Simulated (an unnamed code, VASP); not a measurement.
# ZnO (zincite) in two plane-wave programs

Wanted: the spread between two codes on one cell, functional and k mesh.

Calculated with the unnamed code; plane waves, with VASP 6.6.1 beside it; zone-centre phonons at PBE.

## Step 1: Starting point

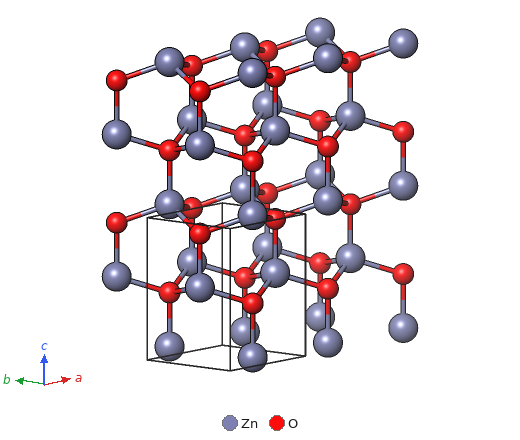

The cell as given, from a free direction (zinc blue, oxygen red). 3×2×2 cells are drawn. Some periodic images of atoms are drawn too.

As a file:

```cif
data_structure
_symmetry_space_group_name_H-M 'P6_3mc'
_symmetry_Int_Tables_number 186
_cell_length_a 3.2874
_cell_length_b 3.2874
_cell_length_c 5.3056
_cell_angle_alpha 90.000
_cell_angle_beta 90.000
_cell_angle_gamma 120.000
_cell_volume 49.66
loop_
_atom_site_label
_atom_site_type_symbol
_atom_site_symmetry_multiplicity
_atom_site_Wyckoff_symbol
_atom_site_fract_x
_atom_site_fract_y
_atom_site_fract_z
_atom_site_occupancy
Zn1 Zn 2 b 0.66667 0.33333 0.99996 1
O1 O 2 b 0.33333 0.66667 0.87905 1
```

## Step 2: unnamed code: zone-centre phonons, PBE

The unnamed code runs on its default PAW (the set named soft_2) files.

Second derivatives magnify differences that forces hide, and they need a tight electronic threshold.

The input, input.yaml:

```yaml
crystal:
  lattice:
    - [3.287419867, 0.0, 0.0]
    - [-1.6437099335, 2.8469891177, 0.0]
    - [0.0, 0.0, 5.3056485958]
  atoms:
    - { symbol: Zn, position: [0.6666666667, 0.3333333333, 0.9999581112] }
    - { symbol: Zn, position: [0.3333333333, 0.6666666667, 0.4999581112] }
    - { symbol: O, position: [0.3333333333, 0.6666666667, 0.8790518888] }
    - { symbol: O, position: [0.6666666667, 0.3333333333, 0.3790518888] }
hamiltonian:
  xc: pbe
  pseudopotentials: { kind: paw }
kpoints:
  mp_grid: { grid: [12, 12, 6] }
scf:
  occupations: { method: fixed }
phonons:
  method: dfpt
  qpoints: [[0, 0, 0]]
  dielectric: true
  rigid_motions: translations
```

The run is started by

```bash
dft run input.yaml --threads 4 --pin off --max-ram 9216MiB --backend cpu --events-out ev --progress --plain --runs-dir out
```

Numbers of over 12 decimals in the logs are rounded to 6 here.

What it wrote:

```text
Engine: dft, aarch64-unknown-linux-gnu
Pseudopotentials: kind: paw
Pseudopotential: Zn, paw, valence charge 12, recommended cutoff 420 eV (normal), Zn.paw
Pseudopotential: O, paw, valence charge 6, recommended cutoff 420 eV (normal), O.paw
Functional definition: PBE
  parameter kappa = 0.804
  parameter beta = 0.066725
  exchange = pbe_x(kappa = kappa, mu = beta*pi^2/3)
  correlation = pbe_c(beta = beta)
Crystal: 4 atoms, lattice volume = 49.657 Å³
Basis set: ecut = 420 eV, 989 PW (Γ), exchange–correlation on 48×48×72 points (8 copies of the dense FFT grid, shifted against one another)
Bands: 22, of which v1, the nominal top of the filled ones, is band 18 counted from 1 (17 counted from 0)
Symmetry: 12 space group operations
k-points: 242 of 864 (irreducible under 2 space group operations, time reversal used)
Non-local potential: Zn, projectors of the file, l = 0: 2, l = 1: 2, l = 2: 3, l = 3: 1
Non-local potential: O, projectors of the file, l = 0: 2, l = 1: 2, l = 2: 1
PAW form: soft (Blöchl's): semilocal exchange-correlation on the pseudo side does not see the compensation charge
PAW one-centre angular grid: Zn, 590 points (default); XC on 64 Gauss nodes
PAW one-centre angular grid: O, 110 points (default); XC on 64 Gauss nodes
Initial density: superposition of atomic densities (neutral atoms: chi_scale 0, normalization atom), corrected by the library's trained network
Initial wavefunctions: pseudopotential atomic-orbital guess
Functional: x = pbe(κ = 0.804, μ = 0.219515), c = pbe(β = 0.066725)
SCF iter   1: F=—  HF=-7773.690648 eV  |F-HF|=—  |Δ(HF+E_count)|=         —  Δρ=6.31e-4  dr2=7.55e-5  ethr=1.77e-3  ⟨swp⟩=4.9  Hψ=20567  notcnv=0  defer=471
preconditioner: auto → Resta (q_TF=auto, 2.586 Å⁻¹)  ε∞=7.5  [insulator: Δε(μ)=0.733 eV  Ē_g=12.412 eV  n_scr=22 (ndim 8)  ℏωp=31.6 eV  f_vac=0.043  ε∞_Penn≈7.5]
SCF iter   2: F=—  HF=-7773.692077 eV  |F-HF|=—  |Δ(HF+E_count)|=   1.43e-3  Δρ=4.15e-4  dr2=2.87e-5  ethr=2.10e-7  ⟨swp⟩=3.0  Hψ=14890  notcnv=0  defer=484
SCF iter   3: F=—  HF=-7773.692146 eV  |F-HF|=—  |Δ(HF+E_count)|=   6.83e-5  Δρ=2.39e-4  dr2=1.22e-5  ethr=7.97e-8  ⟨swp⟩=2.0  Hψ=9196  notcnv=0  defer=96
SCF iter   4: F=—  HF=-7773.692187 eV  |F-HF|=—  |Δ(HF+E_count)|=   4.18e-5  Δρ=8.64e-5  dr2=1.89e-6  ethr=3.40e-8  ⟨swp⟩=2.0  Hψ=8693  notcnv=0  defer=20
SCF iter   5: F=—  HF=-7773.692194 eV  |F-HF|=—  |Δ(HF+E_count)|=   7.04e-6  Δρ=2.15e-5  dr2=1.27e-7  ethr=5.25e-9  ⟨swp⟩=2.0  Hψ=9428  notcnv=0
SCF iter   6: F=—  HF=-7773.692195 eV  |F-HF|=—  |Δ(HF+E_count)|=   5.66e-7  Δρ=1.48e-5  dr2=8.43e-8  ethr=3.54e-10  ⟨swp⟩=2.0  Hψ=9680  notcnv=0  defer=1
SCF iter   7: F=—  HF=-7773.692195 eV  |F-HF|=—  |Δ(HF+E_count)|=   5.04e-8  Δρ=2.59e-6  dr2=2.98e-9  ethr=2.34e-10  ⟨swp⟩=2.0  Hψ=9680  notcnv=0  defer=1
SCF iter   8: F=—  HF=-7773.692195 eV  |F-HF|=—  |Δ(HF+E_count)|=   6.65e-9  Δρ=7.90e-7  dr2=3.11e-10  ethr=8.29e-12  ⟨swp⟩=2.0  Hψ=9297  notcnv=0  defer=1
SCF iter   9: F=-7773.692195 eV  HF=-7773.692195 eV  |F-HF|=0.00e0  |Δ(HF+E_count)|=  5.57e-10  Δρ=1.24e-7  dr2=6.08e-12  ethr=1.00e-12  ⟨swp⟩=7.9  Hψ=31073  notcnv=0
SCF 1 converged in 9 iterations: F = -7773.692195 eV  dr2 = 6.08e-12
  greatest PAW one-centre occupation: 0.987 electrons in one spin orbital (limit 2), on the Zn atom at site 0 (counted from 0), in its partial waves of l = 2
DFPT response loops at Γ: preconditioner auto → Resta (q_TF=auto, 2.586 Å⁻¹)  ε∞=9.0 (no band partly filled); β = 1.00, the filter's whole step (`scf.mixing.beta` (0.50) is not read by the response loops at its default; to damp them type it under 1.00, their step now; it binds the ground state too); Broyden in place of MSR1
── the response to a field inside a basis, on 14×14×8 k-points: an SCF that follows is theirs, and a resumed run solves both again ──
Bands: 19, of which v1, the nominal top of the filled ones, is band 18 counted from 1 (17 counted from 0)
k-points: 224
Initial density: handed on by an earlier stage of this run
Initial wavefunctions: pseudopotential atomic-orbital guess (no wavefunctions were taken with the density)
Eigensolver: Dense (224 Hₖ)
SCF iter   1: F=—  HF=-7773.695854 eV  |F-HF|=—  |Δ(HF+E_count)|=         —  Δρ=6.11e-4  dr2=3.76e-5  ethr=1.00e-1
preconditioner: auto → Resta (q_TF=auto, 2.586 Å⁻¹)  ε∞=11.0  [insulator: Δε(μ)=0.817 eV  Ē_g=10.021 eV  n_scr=22 (ndim 8)  ℏωp=31.6 eV  f_vac=0.043  ε∞_Penn≈11.0]
SCF iter   2: F=—  HF=-7773.695864 eV  |F-HF|=—  |Δ(HF+E_count)|=   1.04e-5  Δρ=4.26e-4  dr2=3.72e-5  ethr=1.04e-7
SCF iter   3: F=—  HF=-7773.695866 eV  |F-HF|=—  |Δ(HF+E_count)|=   2.10e-6  Δρ=1.24e-4  dr2=1.76e-6  ethr=1.03e-7
SCF iter   4: F=—  HF=-7773.695864 eV  |F-HF|=—  |Δ(HF+E_count)|=   2.35e-6  Δρ=2.52e-5  dr2=2.10e-7  ethr=4.90e-9
SCF iter   5: F=-7773.695864 eV  HF=-7773.695864 eV  |F-HF|=4.23e-8  |Δ(HF+E_count)|=   6.45e-8  Δρ=1.05e-5  dr2=1.71e-8  ethr=5.83e-10
SCF 1 converged in 5 iterations: F = -7773.695864 eV  dr2 = 1.71e-8
DFPT response loops at Γ: preconditioner auto → Resta (q_TF=auto, 2.586 Å⁻¹)  ε∞=8.6 (no band partly filled); β = 1.00, the filter's whole step (`scf.mixing.beta` (0.50) is not read by the response loops at its default; to damp them type it under 1.00, their step now; it binds the ground state too); Broyden in place of MSR1
WARN: field response: ε∞ stands inside a basis, on 14×14×8 points; the force constants stand on the 12×12×6 k-mesh, whose period is 9.62 times the interband length at k = (0.0000, 0.0000, 0.0000), direct gap 0.734 eV, under 14: take them and everything formed from them as unconverged, and compare with a denser kpoints.mp_grid
SCF converged after 9 iterations
Free energy (F): -7773.692195 eV
Harris-Foulkes:  -7773.692195 eV  (|F-HF|=0.00e0)
Internal energy: -7773.692195 eV  (E = F + TS)
E sigma→0 (E₀):  -7773.692195 eV
Fermi energy:    6.605199 eV
--- Per-component energies (eV) ---
  E_band       = 47.962103
  E_kinetic    = 609.656602
  E_local      = -4066.777133  (includes V_loc(G=0)·N_el)
  E_nonlocal   = 1335.230216
  E_hartree    = 1669.334864
  E_xc         = -419.151297
  E_vxc        = -288.758108  (∫ρ·V_xc dr)
  E_paw        = -3980.718597  (= ΣΔE_a)
  E_vpaw       = -880.063332  (= ΣTr[D̂ρ^β])
  E_aug_tail   = 0.004000  (compensation charges beyond the density's cutoff)
  E_ewald      = -2921.270851
  E_smearing   = -0.000000  (= −TS)
  E_closure    = 0.000000  (closes the sum)
  Σ components = -7773.692195   (vs F -7773.692195, Δ=0.00e0)
--- Band table (eV; the first three rows and the last of 242) ---
  k-point 0: bands = [... 14 lower, 5.8628, 6.5284, 6.6052, 6.6052, 7.3388, 11.6921, 14.6592, 19.3232]
  k-point 1: bands = [... 14 lower, 5.9136, 5.9641, 6.5567, 6.5567, 7.9858, 11.4595, 14.8706, 19.3294]
  k-point 2: bands = [... 14 lower, 6.0516, 6.0516, 6.4228, 6.4228, 8.9692, 10.8360, 15.4880, 17.8888]
  k-point 241: bands = [... 14 lower, 4.5191, 4.5191, 5.4019, 5.4019, 12.9441, 12.9441, 15.2095, 15.2095]
--- Phonons (Γ-DFPT): 4 representative perturbations + reference, on 242 of 864 k-points (Σ response iterations 14) ---
  k mesh reduced under 2 symmetry operations, with k and −k counted as one. Each operation leaves every solved perturbation unchanged. A smaller set is not considered because the run solves the response to a homogeneous field
  ASR residual: 9.531e-5 → 0.000e0 eV/Å²; symmetrization residual: 1.767e-5 eV/Å²
  ASR residual per site (eV/Å²): 1.13e-5 1.13e-5 9.53e-5 9.53e-5
  Γ frequencies (cm⁻¹): 0.00 0.00 0.00 91.60 91.60 242.96 338.18 358.48 358.48 388.39 388.39 503.62
  ε∞ (high-frequency dielectric tensor):
        5.241824     0.000000     0.000000
        0.000000     5.241824     0.000000
        0.000000     0.000000     5.302338
  ε⁰ (static dielectric tensor: ions relaxed, cell fixed):
       10.723906    -0.000000     0.000000
       -0.000000    10.723906     0.000000
        0.000000     0.000000    11.783886
  ε⁰ − ε∞ (ionic part):
        5.482082    -0.000000     0.000000
       -0.000000     5.482082     0.000000
        0.000000     0.000000     6.481548
  softest optical mode at Γ: 91.60 cm⁻¹; the repairs (sum rule, projections) moved no ω² at Γ by more than (2.29 cm⁻¹)²
  Born effective charges Z* (e; rows j = field, columns β = displacement):
    site 0:
         2.13756   -0.00000    0.00000
        -0.00000    2.13756   -0.00000
        -0.00000   -0.00000    2.19259
    site 1:
         2.13756   -0.00000   -0.00000
        -0.00000    2.13756    0.00000
        -0.00000    0.00000    2.19259
    site 2:
        -2.13756    0.00000    0.00000
         0.00000   -2.13756   -0.00000
         0.00000   -0.00000   -2.19259
    site 3:
        -2.13756   -0.00000   -0.00000
         0.00000   -2.13756   -0.00000
         0.00000    0.00000   -2.19259
  Z* charge neutrality: 1.546e-3 e pre-enforcement
  solved inside a basis spanned on kpoints, on 14×14×8 k-points transformed towards the longest dipole: ε∞ is read to err by 1.7e-2, Z* by 1.3e-2 e (field_mesh: kpoints solves on kpoints); Z* is corrected for what the basis lacks
  optical modes at Γ without the LO–TO term, one row a degenerate level:
      ω (cm⁻¹)  modes    IR ((D/Å)²/amu)
         91.60      2             0.0000
        242.96      1             0.0000
        338.18      1            17.2577
[...]
optical modes at Γ + LO–TO along q̂ = [1.0000, 0.0000, 0.0000]:
      ω (cm⁻¹)  modes    IR ((D/Å)²/amu)
[...]
optical modes at Γ + LO–TO along q̂ = [0.0000, 1.0000, 0.0000]:
      ω (cm⁻¹)  modes    IR ((D/Å)²/amu)
[...]
503.62      1             0.0000
        512.75      1            16.4022
  optical modes at Γ + LO–TO along q̂ = [0.0000, 0.0000, 1.0000]:
      ω (cm⁻¹)  modes    IR ((D/Å)²/amu)
         91.60      2             0.0000
        242.96      1             0.0000
        358.48      2            32.8044
        388.39      2             0.0000
        503.62      1             0.0000
        504.14      1            17.2577
--- Phonons (arbitrary-q DFPT): 1 explicit q-point ---
  q = [0, 0, 0] (of the zone-centre solve; hermiticity 1.75e-6, symmetrization 1.03e-6): 0.00 0.00 0.00 91.60 91.60 242.96 338.18 358.48 358.48 388.39 388.39 503.62
  sum rule: each row above includes the acoustic sum rule's correction from the zone centre's row sums; it moved no ω² by more than (1.27 cm⁻¹)²
```

Elapsed: 97 s, on 4 threads of Arm Neoverse V1, shared host; peak memory 1.4 GiB.

(Continued in part 2 of 3.)

[Lines on the potential files, build, host, timing and source positions are cut from VASP's logs without a mark.]

[Logs are printed without paths, hosts, clocks, repeated set-up lines and the standing remarks that a program may print on its own settings, such as how far it seeks lower states.]

[Hosts, paths, dates, database ids (printed as entryN), source tags and the programs' standing remarks are cut or masked in the printed files.]
